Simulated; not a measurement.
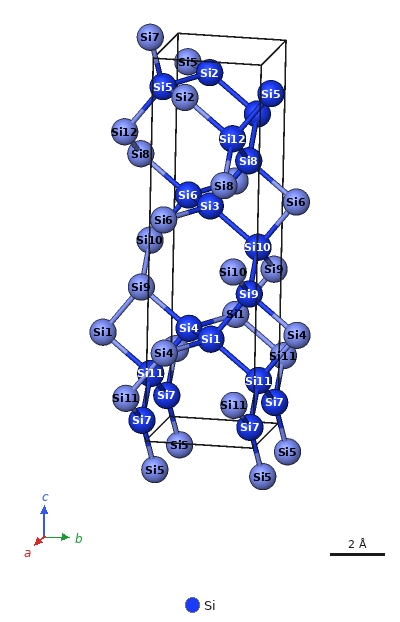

The input geometry (ball-and-stick view of the cell of the calculation, seen slightly off an axis; neighbours outside the cell are drawn fainter; atoms are numbered from 1 in the order of the input). An atom can appear more than once, as a periodic image.

**Si: single-point calculation**

Si (P1, 12 atoms in the cell), computed with DFT LDA, scalar-relativistic, plane waves, PAW, PAW set soft_1, no spin polarisation.

The structure derives from a Materials Project entry. Figures and captions count atoms from 1; the log counts them from 0 in places.

Input file
```yaml
crystal:
  lattice:
    - [0.0, 0.0, -3.8165079742]
    - [-3.3010168595, -3.3010168595, -1.9082539871]
    - [-11.286232244, 9.0855543377, 1.2721693247]
  atoms:
    - { symbol: Si, position: [0.8417115792, 0.5535983641, 0.2661322839] }
    - { symbol: Si, position: [0.1657888855, 0.3375468266, 0.9142868964] }
    - { symbol: Si, position: [0.5037502324, 0.4455725954, 0.5902095901] }
    - { symbol: Si, position: [0.4840207046, 0.2689801133, 0.2661322839] }
    - { symbol: Si, position: [0.8080980109, 0.0529285758, 0.9142868964] }
    - { symbol: Si, position: [0.1460593578, 0.1609543446, 0.5902095901] }
    - { symbol: Si, position: [0.0587872364, -0.0193248243, 0.0579744728] }
    - { symbol: Si, position: [0.3828645426, -0.2353763618, 0.7061290853] }
    - { symbol: Si, position: [0.7208258895, -0.127350593, 0.382051779] }
    - { symbol: Si, position: [0.2669450475, -0.1580966983, 0.474290095] }
    - { symbol: Si, position: [0.6049063944, -0.0500709296, 0.1502127888] }
    - { symbol: Si, position: [0.9289837006, -0.2661224671, 0.7983674013] }
basis:
  ecutwfc: 420
kpoints:
  mp_grid: { grid: [9, 7, 3] }
hamiltonian:
  xc: lda
  pseudopotentials: { kind: paw, paw: { folder: soft_1 } }
scf:
  occupations: { method: gaussian, width: 0.03 }
output:
  forces: true
  stress: true
  eigenvalues: true
  write_density: true
  write_potential: true
  elf: true
  volumetric_format: npy
```

Run on 2 threads of Arm Neoverse N1, 98 GiB of memory available, shared host.

Launch command:
```bash
dft run input.yaml --threads 2 --pin off --max-ram 4096MiB --backend cpu --events-out ev --progress --plain --runs-dir out
```

What the program printed
```
Warning: [file] the record states the generating functional pbe (its physics header spells it `PBE`), which answers neither for hamiltonian.xc's functional nor for the lda family's — results may be inconsistent (PPs are generated against a specific XC)
Engine: dft, aarch64-unknown-linux-gnu
Pseudopotentials: kind: paw
Pseudopotential: Si, paw, valence charge 4, recommended cutoff 420 eV (normal), [file]
Functional definition: SPW92
  exchange = slater_x
  correlation = pw_c
Crystal: 12 atoms, lattice volume = 256.651 Å³
Basis set: ecut = 420 eV, 5069 PW (Γ)
Bands: 36, of which v1, the nominal top of the filled ones, is band 24 counted from 1 (23 counted from 0)
Symmetry: 1 space group operations
Space group: P1 (ITA 1), of the structure as read, at distance tolerance 6.4e-5 Å
k-points: 95 of 189 (time reversal used)
Non-local potential: Si, projectors of the file, l = 0: 2, l = 1: 2, l = 2: 1
PAW form: soft (Blöchl's): semilocal exchange-correlation on the pseudo side does not see the compensation charge
PAW frozen core: Si, regenerated for the run's functional, and the local potential with it (the file was generated under x = pbe(κ = 0.804, μ = 0.2195149727645171), c = pbe(β = 0.06672455060314922))
PAW one-centre angular grid: Si, 110 points (default); XC on 64 Gauss nodes
Initial density: superposition of atomic densities (chi_scale 0.1, normalization cell)
Initial wavefunctions: pseudopotential atomic-orbital guess
Functional: x = slater, c = lda
SCF iter   1: F=—  HF=-7302.351646 eV  |F-HF|=—  |Δ(HF+E_count)|=         —  Δρ=4.51e-2  dr2=5.75e0  ethr=3.10e-3  ⟨swp⟩=8.7  Hψ=20966  notcnv=0  defer=23
preconditioner: auto → Kerker (q_TF=auto, 2.063 Å⁻¹)  [metal: Δε(μ)=0.009 eV  Ē_g=7.810 eV  σ=0.030 eV  W_gap=0.17  n_scr=40 (ndim 8)  ℏωp=16.1 eV  f_vac=0.000  D(μ)=1.66/eV (n_scr^D=4)]
SCF iter   2: F=—  HF=-7301.198422 eV  |F-HF|=—  |Δ(HF+E_count)|=    1.15e0  Δρ=2.64e-2  dr2=2.18e0  ethr=3.10e-3  ⟨swp⟩=2.5  Hψ=5631  notcnv=0  defer=409
SCF iter   3: F=—  HF=-7300.481159 eV  |F-HF|=—  |Δ(HF+E_count)|=   7.17e-1  Δρ=3.46e-3  dr2=5.03e-2  ethr=3.10e-3  ⟨swp⟩=3.4  Hψ=5797  notcnv=0  defer=409
SCF iter   4: F=—  HF=-7300.480189 eV  |F-HF|=—  |Δ(HF+E_count)|=   9.70e-4  Δρ=8.90e-4  dr2=5.47e-3  ethr=1.05e-4  ⟨swp⟩=2.7  Hψ=4659  notcnv=0  defer=546
SCF iter   5: F=—  HF=-7300.480230 eV  |F-HF|=—  |Δ(HF+E_count)|=   4.07e-5  Δρ=2.53e-4  dr2=4.50e-4  ethr=1.14e-5  ⟨swp⟩=3.0  Hψ=5120  notcnv=0  defer=546
SCF iter   6: F=—  HF=-7300.480267 eV  |F-HF|=—  |Δ(HF+E_count)|=   3.74e-5  Δρ=8.95e-5  dr2=7.13e-5  ethr=9.37e-7  ⟨swp⟩=2.8  Hψ=4741  notcnv=0  defer=546
SCF iter   7: F=—  HF=-7300.480247 eV  |F-HF|=—  |Δ(HF+E_count)|=   2.03e-5  Δρ=3.03e-5  dr2=1.62e-5  ethr=1.49e-7  ⟨swp⟩=2.1  Hψ=3802  notcnv=0  defer=546
SCF iter   8: F=—  HF=-7300.480246 eV  |F-HF|=—  |Δ(HF+E_count)|=   9.78e-7  Δρ=7.80e-6  dr2=1.76e-6  ethr=3.37e-8  ⟨swp⟩=2.3  Hψ=3807  notcnv=0  defer=546
SCF iter   9: F=—  HF=-7300.480246 eV  |F-HF|=—  |Δ(HF+E_count)|=   9.62e-8  Δρ=3.14e-6  dr2=3.26e-7  ethr=3.66e-9  ⟨swp⟩=1.5  Hψ=3142  notcnv=0  defer=546
SCF iter  10: F=-7300.480246 eV  HF=-7300.480246 eV  |F-HF|=1.39e-8  |Δ(HF+E_count)|=   3.16e-8  Δρ=1.34e-6  dr2=2.22e-8  ethr=2.08e-10  ⟨swp⟩=20.7  Hψ=31045  notcnv=0
SCF 1 converged in 10 iterations: F = -7300.480246 eV  dr2 = 2.22e-8
  greatest PAW one-centre occupation: 0.650 electrons in one spin orbital (limit 2), on the Si atom at site 6 (counted from 0), in its partial waves of l = 0
```

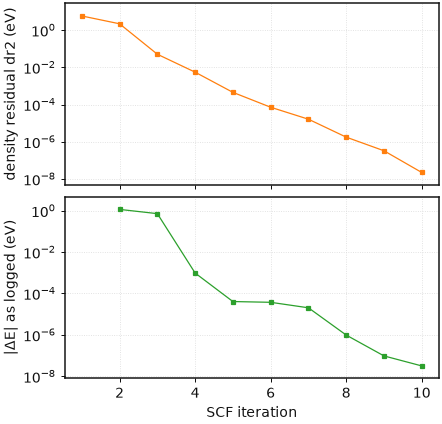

Convergence of the self-consistent field: density residual dr2 and size of the energy change against the SCF iteration. The residual falls at every step.

```
SCF converged after 10 iterations
Free energy (F): -7300.480246 eV
Harris-Foulkes:  -7300.480246 eV  (|F-HF|=1.39e-8)
Internal energy: -7300.479373 eV  (E = F + TS)
E sigma→0 (E₀):  -7300.479809 eV
Entropy (-TS):   -0.000873 eV (-0.073 meV/atom)
Fermi energy:    5.619150 eV
--- Per-component energies (eV) ---
  E_band       = 14.319911
  E_kinetic    = 488.069965
  E_local      = -434.894485  (includes V_loc(G=0)·N_el)
  E_nonlocal   = 287.148236
  E_hartree    = 136.604378
  E_xc         = -671.096811
  E_vxc        = -575.156827  (∫ρ·V_xc dr)
  E_paw        = -5819.255966  (= ΣΔE_a)
  E_vpaw       = -24.055773  (= ΣTr[D̂ρ^β])
  E_aug_tail   = 0.000438  (compensation charges beyond the density's cutoff)
  E_ewald      = -1288.067098
  E_core_change = 1.011970  (= ΣΔE_core)
  E_smearing   = -0.000873  (= −TS)
  E_closure    = 0.000000  (closes the sum)
  Σ components = -7300.480246   (vs F -7300.480246, Δ=0.00e0)
--- Forces (eV/Å), atoms counted from 1 ---
  atom   1  Si    -0.02287556     0.07257290    -0.02932295
  atom   2  Si    -0.28333281     0.08156081     0.29643416
  atom   3  Si    -0.01219419    -0.01701445    -0.00946080
  atom   4  Si    -0.01116607     0.02533767     0.15564994
  atom   5  Si     1.46431280    -1.45815880     0.16291031
  atom   6  Si     0.00772273     0.00184025     0.01484918
  atom   7  Si    -1.03143024     0.94855030    -0.48801660
  atom   8  Si    -0.07235636     0.12298106    -0.01539325
  atom   9  Si    -0.00847995     0.03407163    -0.01783577
  atom  10  Si    -0.00311753     0.00295404     0.00846532
  atom  11  Si     0.17723924    -0.23737800    -0.09939226
  atom  12  Si    -0.20430943     0.42267504     0.02112513
  max |Σ_I F_I| component: 1.26e-5 eV/Å
--- Stress (GPa, compression-positive) ---
        0.359875      -0.521419       0.141462
       -0.521419       0.274136      -0.551414
        0.141462      -0.551414      -0.777740
  P = ⅓ Tr σ = -0.0479 GPa (-0.479 kbar)
--- Band table (eV; the first three rows and the last of 95) ---
  k-point 0: bands = ["-6.6268", "-6.1013", "-5.9995", "-4.1747", "-4.0696", "-2.3776", "-0.6706", "0.0045", "0.0432", "0.2437", "0.4992", "1.0596", "2.2343", "2.7940", "2.9156", "3.3437", "3.4389", "3.6154", "3.8771", "3.8990", "3.9721", "4.0391", "4.1913", "4.9127", "5.9107", "6.4439", "6.7624", "6.9610", "7.1877", "7.3324", "7.4572", "7.5594", "7.6217", "7.7637", "8.0000", "8.4040"]
  k-point 1: bands = ["-6.5695", "-6.3492", "-5.7058", "-4.6829", "-3.4127", "-2.7223", "-0.5651", "-0.0120", "0.0314", "0.2892", "0.5218", "1.1086", "2.0715", "2.7458", "3.0810", "3.2929", "3.4476", "3.6272", "3.8417", "3.8770", "3.8997", "3.9722", "4.1680", "5.2301", "5.9161", "6.3470", "6.7592", "6.9304", "7.1898", "7.3837", "7.4497", "7.5687", "7.6351", "7.7071", "8.0744", "8.2668"]
  k-point 2: bands = ["-6.5178", "-6.0179", "-5.8792", "-4.2451", "-3.9650", "-2.7640", "-1.3003", "-0.8927", "-0.3278", "0.3044", "1.6549", "1.8641", "2.1006", "2.5051", "2.9589", "3.1580", "3.2847", "3.6427", "3.7729", "4.0108", "4.0793", "4.2919", "4.4187", "4.7183", "6.0611", "6.6097", "6.7474", "6.8662", "7.2304", "7.4198", "7.5680", "7.6712", "7.8554", "8.0431", "8.0741", "8.5682"]
  k-point 94: bands = ["-4.6949", "-4.5540", "-4.3916", "-3.1964", "-2.8074", "-2.6902", "-2.5675", "-2.1809", "-1.9127", "-1.2718", "-0.1957", "0.0196", "0.3705", "1.0202", "1.7036", "2.2383", "2.4457", "2.6132", "2.9369", "3.0751", "3.3266", "3.7032", "3.9257", "4.7695", "5.7052", "6.4086", "7.0312", "7.2792", "7.3933", "7.5923", "8.0031", "8.3233", "8.6588", "8.7303", "8.9802", "9.3426"]
```

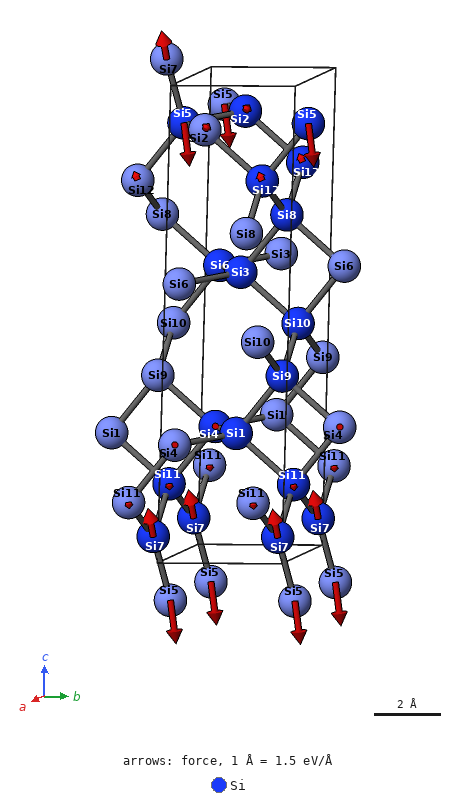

Forces on the atoms as red arrows (ball-and-stick view of the cell of the calculation, seen slightly off an axis; neighbours outside the cell are drawn fainter; atoms are numbered from 1 in the order of the input); the smallest are left out. The largest act on Si5 (2.07 eV/Å); Si7 (1.48 eV/Å). The geometry is not a stationary point of this energy.

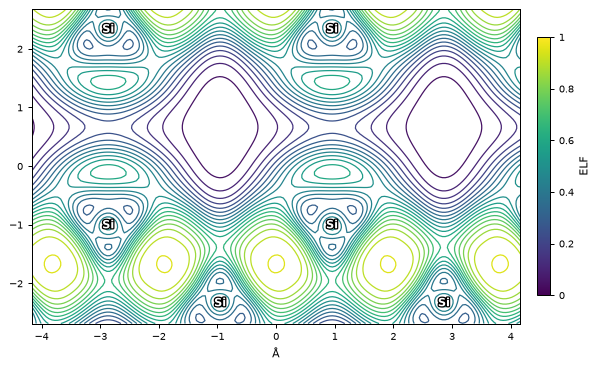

ELF on the (001) plane of the conventional cell. Si–Si (2.33 Å): the ELF peaks at about 0.95 between the atoms, which marks a shared electron pair. The fields are those of the smooth PAW valence density.

Results in brief

| quantity | value |
| --- | --- |
| outcome | converged |
| space group (tolerance 0.01 Å) | P1 (1) |
| electrons treated | 48 |
| free energy | −7300.4802 eV |
| Fermi energy | 5.619 eV |
| gap on the k-point mesh | none (metallic) |
| pressure | −0.05 GPa |
| largest force (length of the vector) | 2.073 eV/Å |
| wall time | 95 s (CPU time 3.1 min) |
| peak memory | 0.84 GiB |

Notes

The program warns: the PAW datasets were made with another functional.
